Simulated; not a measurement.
# Single-point calculation of Fe3Pt3F (part 1 of 2)

The run: single-point calculation of Fe3Pt3F (slab, 7 atoms in the cell). Method and program: DFT, PBEsol, plane waves, PAW, spin-polarised.

The structure derives from an entry of the Crystallography Open Database. Figures and captions count atoms from 1; the log counts them from 0 in places.

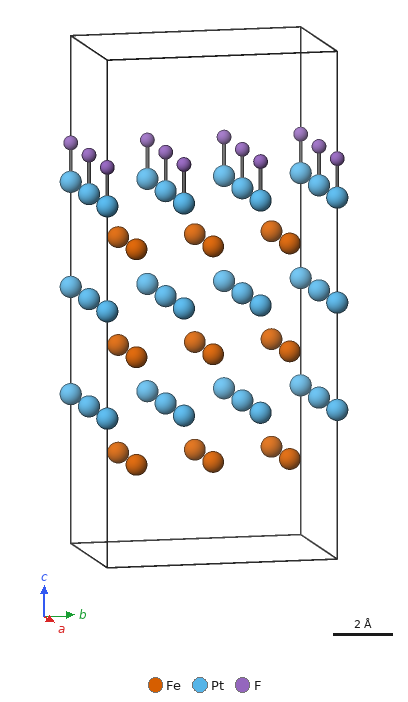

The input geometry (ball-and-stick view of the 2 × 3 repeat of the cell, with the vacuum cut short, seen slightly off an axis). An atom can appear more than once, as a periodic image.

Input:
```yaml
crystal:
  lattice:
    - [2.6867994527, 0.0, 0.0]
    - [0.0, 2.6867994527, 0.0]
    - [0.0, 0.0, 28.2931877412]
  atoms:
    - { symbol: Fe, position: [0.5, 0.5, 0.3004256741], spin: 3.29 }
    - { symbol: Pt, position: [0.0, 0.0, 0.3661177257], spin: 0.4 }
    - { symbol: Fe, position: [0.5, 0.5, 0.4318097772], spin: 3.11 }
    - { symbol: Pt, position: [0.0, 0.0, 0.4970473937], spin: 0.39 }
    - { symbol: Fe, position: [0.5, 0.5, 0.5635012582], spin: 3.18 }
    - { symbol: Pt, position: [0.0, 0.0, 0.6252519538], spin: 0.37 }
    - { symbol: F, position: [0.0, 0.0, 0.6727708092], spin: 1.0 }
basis:
  ecutwfc: 420
  xc_grid: 4
kpoints:
  mp_grid: { grid: [11, 11, 1] }
hamiltonian:
  xc: pbesol
scf:
  occupations: { method: gaussian, width: 0.1 }
output:
  forces: true
  eigenvalues: true
  stress: true
magnetization:
  spin_polarized: true
efield:
  axis: 3
  dipole_correction: true
  ramp_width: 0.04
```

Launch command:
```bash
dft run input.yaml --threads 4 --pin off --max-ram 10240MiB --backend cpu --events-out ev --progress --plain --runs-dir out
```

Output:
```
Engine: dft, x86_64-unknown-linux-gnu
Pseudopotentials: kind: paw
Pseudopotential: Fe, paw, valence charge 16, recommended cutoff 420 eV (normal), Fe.paw
Pseudopotential: Pt, paw, valence charge 18, recommended cutoff 420 eV (normal), Pt.paw
Pseudopotential: F, paw, valence charge 7, recommended cutoff 420 eV (normal), F.paw
Functional definition: PBEsol
  exchange = pbesol_x
  correlation = pbesol_c
Crystal: 7 atoms, lattice volume = 204.245 Å³
Basis set: ecut = 420 eV, 4043 PW (Γ), exchange–correlation on 72×72×768 points (64 copies of the dense FFT grid, shifted against one another)
Bands: 73, of which v1, the nominal top of the filled ones, is band 55 counted from 1 (54 counted from 0)
Symmetry: 8 space group operations
k-points: 21 of 121
Non-local potential: Fe, projectors of the file, l = 0: 3, l = 1: 2, l = 2: 3, l = 3: 1
Non-local potential: Pt, projectors of the file, l = 0: 3, l = 1: 2, l = 2: 2, l = 3: 1
Non-local potential: F, projectors of the file, l = 0: 2, l = 1: 2, l = 2: 1
PAW form: soft (Blöchl's): semilocal exchange-correlation on the pseudo side does not see the compensation charge
PAW frozen core: Fe, regenerated for the run's functional, and the local potential with it (the file was generated under x = pbe(κ = 0.804, μ = 0.2195149727645171), c = pbe(β = 0.06672455060314922))
PAW frozen core: Pt, regenerated for the run's functional, and the local potential with it (the file was generated under x = pbe(κ = 0.804, μ = 0.2195149727645171), c = pbe(β = 0.06672455060314922))
PAW frozen core: F, regenerated for the run's functional, and the local potential with it (the file was generated under x = pbe(κ = 0.804, μ = 0.2195149727645171), c = pbe(β = 0.06672455060314922))
PAW one-centre angular grid: Fe, 590 points (default); XC on 64 Gauss nodes
PAW one-centre angular grid: Pt, 590 points (default); XC on 64 Gauss nodes
PAW one-centre angular grid: F, 110 points (default); XC on 64 Gauss nodes
Initial density: superposition of atomic densities (neutral atoms: chi_scale 0, normalization atom)
Starting moments: Σ|m| = 11.74 μB on 7 of 7 sites
Initial wavefunctions: pseudopotential atomic-orbital guess
Functional: x = pbesol(κ = 0.804, μ = 0.12345679012345678), c = pbesol(β = 0.046)
SCF iter   1: F=—  HF=-51284.685920 eV  |F-HF|=—  |Δ(HF+E_count)|=         —  Δρ=5.36e-2 (↑5.36e-2 ↓4.85e-2)  dr2=9.41e1  dr2_m=2.28e0  M=8.371 μB ∫|m|=8.806 μB  β_m=1.00  ethr=3.10e-3  p=-0.000 e·Å  D=-4.80e-6 V/Å  ΔV_dip=0.00 eV  dr2_dipole=3.79e1  V_vac-E_F(+/−)=5.43/5.43 eV  ⟨swp⟩=9.1  Hψ=15512  notcnv=0  defer=72
Mixer restart at iter 1: flushing history
efield: sawtooth ramp at fractional position 0.9666 (placed from the atoms, in the widest stretch of the axis that holds none; the zero of the levels goes with the place), width 0.0400; the density the first Hamiltonian is built on has a dipole p = -0.000 e·Å; the dipole correction subtracts the counter field D = -4.80e-6 V/Å, which shifts the + side's vacuum level by +0.00 eV against the − side's; the planar-averaged density in the ramp window peaks in size at 1.1e-5 e/Å³
preconditioner: auto → LDOS  [metal: Δε(μ)=0.001 eV  Ē_g=10.022 eV  σ=0.100 eV  W_gap=0.01  n_scr=50 (ndim 8)  ℏωp=20.3 eV  f_vac=0.536  D(μ)=6.08/eV (n_scr^D=20)]
spin=Collinear: LDOS preconditioning applied to the charge; magnetization (m = ρ↑ − ρ↓) channel mixes plain (no charge-response kernel on spin).
SCF iter   2: F=—  HF=-51282.696807 eV  |F-HF|=—  |Δ(HF+E_count)|=    1.99e0  Δρ=2.55e-2 (↑2.55e-2 ↓1.95e-2)  dr2=3.77e1  dr2_m=1.61e-1  M=8.503 μB ∫|m|=9.381 μB  β_m=0.35  ethr=3.10e-3  p=0.031 e·Å  D=2.72e-2 V/Å  ΔV_dip=-0.77 eV  dr2_dipole=1.68e1  V_vac-E_F(+/−)=4.41/5.18 eV  ⟨swp⟩=3.0  Hψ=5634  notcnv=0  defer=332
density mixer auto → msr1: a metal under ldos (density of states about μ 1.93 of a free-electron gas's, 50 screened modes)
SCF iter   3: F=—  HF=-51283.226684 eV  |F-HF|=—  |Δ(HF+E_count)|=   5.30e-1  Δρ=2.84e-2 (↑2.26e-2 ↓2.84e-2)  dr2=4.08e0  dr2_m=1.09e0  M=8.797 μB ∫|m|=9.554 μB  β_m=0.51  ethr=3.10e-3  p=0.059 e·Å  D=5.21e-2 V/Å  ΔV_dip=-1.47 eV  dr2_dipole=1.85e0  V_vac-E_F(+/−)=3.46/4.93 eV  ⟨swp⟩=2.4  Hψ=5000  notcnv=0  defer=349
SCF iter   4: F=—  HF=-51284.163878 eV  |F-HF|=—  |Δ(HF+E_count)|=   9.37e-1  Δρ=1.65e-2 (↑1.65e-2 ↓1.20e-2)  dr2=1.79e-1  dr2_m=3.35e-1  M=9.443 μB ∫|m|=9.926 μB  β_m=0.51  ethr=3.10e-3  p=0.060 e·Å  D=5.33e-2 V/Å  ΔV_dip=-1.51 eV  dr2_dipole=2.22e-3  V_vac-E_F(+/−)=3.31/4.82 eV  ⟨swp⟩=2.2  Hψ=3869  notcnv=0  defer=341
SCF iter   5: F=—  HF=-51284.220733 eV  |F-HF|=—  |Δ(HF+E_count)|=   5.69e-2  Δρ=3.65e-3 (↑3.65e-3 ↓2.56e-3)  dr2=3.38e-2  dr2_m=1.39e-2  M=9.543 μB ∫|m|=9.978 μB  β_m=0.60  ethr=1.65e-4  p=0.058 e·Å  D=5.18e-2 V/Å  ΔV_dip=-1.46 eV  dr2_dipole=6.86e-4  V_vac-E_F(+/−)=3.29/4.75 eV  ⟨swp⟩=2.5  Hψ=5777  notcnv=0  defer=339
SCF iter   6: F=—  HF=-51284.230316 eV  |F-HF|=—  |Δ(HF+E_count)|=   9.58e-3  Δρ=2.33e-3 (↑2.33e-3 ↓9.08e-4)  dr2=1.00e-2  dr2_m=3.40e-3  M=9.531 μB ∫|m|=9.983 μB  β_m=0.60  ethr=3.10e-5  p=0.061 e·Å  D=5.37e-2 V/Å  ΔV_dip=-1.52 eV  dr2_dipole=2.74e-5  V_vac-E_F(+/−)=3.18/4.70 eV  ⟨swp⟩=2.1  Hψ=4884  notcnv=0  defer=339
SCF iter   7: F=—  HF=-51284.230473 eV  |F-HF|=—  |Δ(HF+E_count)|=   1.57e-4  Δρ=4.81e-4 (↑3.96e-4 ↓4.81e-4)  dr2=1.98e-3  dr2_m=1.13e-4  M=9.527 μB ∫|m|=9.985 μB  β_m=0.57  ethr=9.17e-6  p=0.062 e·Å  D=5.52e-2 V/Å  ΔV_dip=-1.56 eV  dr2_dipole=4.32e-4  V_vac-E_F(+/−)=3.11/4.67 eV  ⟨swp⟩=2.5  Hψ=5735  notcnv=0  defer=339
SCF iter   8: F=—  HF=-51284.230440 eV  |F-HF|=—  |Δ(HF+E_count)|=   3.29e-5  Δρ=2.21e-4 (↑2.21e-4 ↓1.33e-4)  dr2=1.64e-4  dr2_m=3.26e-5  M=9.529 μB ∫|m|=9.989 μB  β_m=0.61  ethr=1.81e-6  p=0.062 e·Å  D=5.52e-2 V/Å  ΔV_dip=-1.56 eV  dr2_dipole=6.73e-5  V_vac-E_F(+/−)=3.09/4.65 eV  ⟨swp⟩=2.8  Hψ=4975  notcnv=0  defer=339
SCF iter   9: F=—  HF=-51284.230493 eV  |F-HF|=—  |Δ(HF+E_count)|=   5.28e-5  Δρ=9.15e-5 (↑9.15e-5 ↓7.64e-5)  dr2=4.17e-5  dr2_m=8.83e-6  M=9.530 μB ∫|m|=9.990 μB  β_m=0.60  ethr=1.50e-7  p=0.062 e·Å  D=5.47e-2 V/Å  ΔV_dip=-1.55 eV  dr2_dipole=1.61e-6  V_vac-E_F(+/−)=3.09/4.64 eV  ⟨swp⟩=2.3  Hψ=4476  notcnv=0  defer=339
SCF iter  10: F=—  HF=-51284.230493 eV  |F-HF|=—  |Δ(HF+E_count)|=   2.74e-7  Δρ=2.93e-5 (↑2.93e-5 ↓2.92e-5)  dr2=8.20e-6  dr2_m=4.93e-7  M=9.530 μB ∫|m|=9.991 μB  β_m=0.67  ethr=3.82e-8  p=0.061 e·Å  D=5.44e-2 V/Å  ΔV_dip=-1.54 eV  dr2_dipole=1.96e-6  V_vac-E_F(+/−)=3.09/4.63 eV  ⟨swp⟩=2.0  Hψ=4101  notcnv=0  defer=339
SCF iter  11: F=—  HF=-51284.230496 eV  |F-HF|=—  |Δ(HF+E_count)|=   2.67e-6  Δρ=2.10e-5 (↑2.10e-5 ↓1.90e-5)  dr2=3.33e-6  dr2_m=1.68e-7  M=9.531 μB ∫|m|=9.992 μB  β_m=0.66  ethr=7.52e-9  p=0.061 e·Å  D=5.41e-2 V/Å  ΔV_dip=-1.53 eV  dr2_dipole=8.52e-7  V_vac-E_F(+/−)=3.09/4.62 eV  ⟨swp⟩=2.2  Hψ=4431  notcnv=0  defer=339
SCF iter  12: F=—  HF=-51284.230496 eV  |F-HF|=—  |Δ(HF+E_count)|=   8.74e-7  Δρ=9.54e-6 (↑9.54e-6 ↓6.40e-6)  dr2=1.23e-6  dr2_m=6.23e-8  M=9.531 μB ∫|m|=9.992 μB  β_m=0.71  ethr=3.06e-9  p=0.061 e·Å  D=5.40e-2 V/Å  ΔV_dip=-1.53 eV  dr2_dipole=4.76e-7  V_vac-E_F(+/−)=3.09/4.62 eV  ⟨swp⟩=2.0  Hψ=4220  notcnv=0  defer=339
SCF iter  13: F=—  HF=-51284.230497 eV  |F-HF|=—  |Δ(HF+E_count)|=   2.80e-7  Δρ=3.92e-6 (↑3.92e-6 ↓2.72e-6)  dr2=1.38e-7  dr2_m=5.32e-9  M=9.531 μB ∫|m|=9.992 μB  β_m=0.65  ethr=1.13e-9  p=0.061 e·Å  D=5.39e-2 V/Å  ΔV_dip=-1.53 eV  dr2_dipole=3.08e-8  V_vac-E_F(+/−)=3.09/4.62 eV  ⟨swp⟩=2.0  Hψ=3788  notcnv=0  defer=339
SCF iter  14: F=—  HF=-51284.230497 eV  |F-HF|=—  |Δ(HF+E_count)|=   9.60e-9  Δρ=1.70e-6 (↑1.12e-6 ↓1.70e-6)  dr2=1.86e-8  dr2_m=1.36e-9  M=9.531 μB ∫|m|=9.992 μB  β_m=0.78  ethr=1.27e-10  p=0.061 e·Å  D=5.39e-2 V/Å  ΔV_dip=-1.53 eV  dr2_dipole=8.90e-11  V_vac-E_F(+/−)=3.09/4.62 eV  ⟨swp⟩=2.0  Hψ=4245  notcnv=0  defer=339
SCF iter  15: F=-51284.230497 eV  HF=-51284.230497 eV  |F-HF|=1.97e-8  |Δ(HF+E_count)|=   5.14e-8  Δρ=1.76e-6 (↑1.31e-6 ↓1.76e-6)  dr2=3.07e-8  dr2_m=3.10e-10  M=9.531 μB ∫|m|=9.992 μB  ethr=1.70e-11  p=0.061 e·Å  D=5.39e-2 V/Å  ΔV_dip=-1.52 eV  dr2_dipole=3.76e-9  V_vac-E_F(+/−)=3.09/4.62 eV  ⟨swp⟩=14.2  Hψ=16416  notcnv=0
SCF 1 converged in 15 iterations: F = -51284.230497 eV  dr2 = 3.07e-8
  greatest PAW one-centre occupation: 1.003 electrons in one spin orbital (limit 2), on the Pt atom at site 5 (counted from 0), in its partial waves of l = 1
```

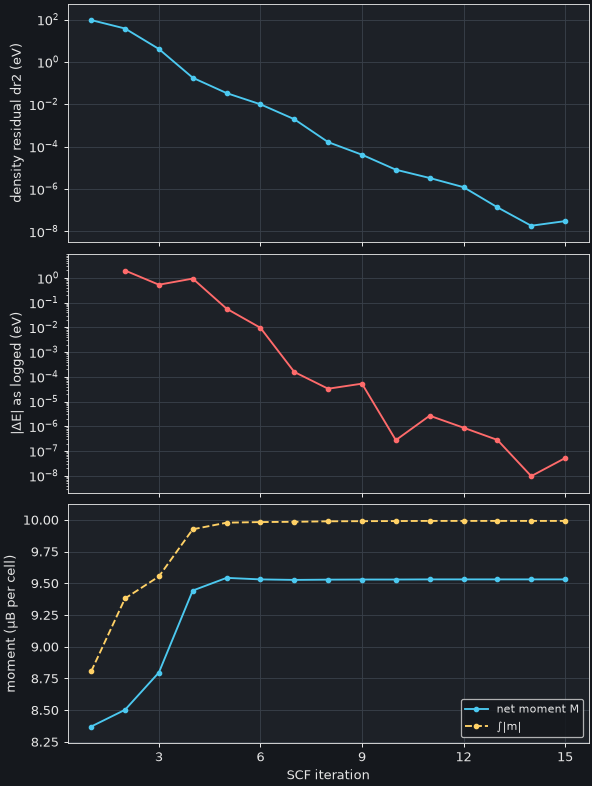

Convergence of the self-consistent field: density residual dr2, size of the energy change and magnetic moment against the SCF iteration. The residual falls almost steadily, with no more than small rises. The net moment goes from 8.4 to 9.5 μB per cell.

Time and hardware: the run behind this (7 atoms in its input) took 16 s (wall time) on 4 threads of Intel Xeon 6975P-C (Granite Rapids), with a peak memory of 1.1 GiB. The host was shared with other jobs. The program was a development build.
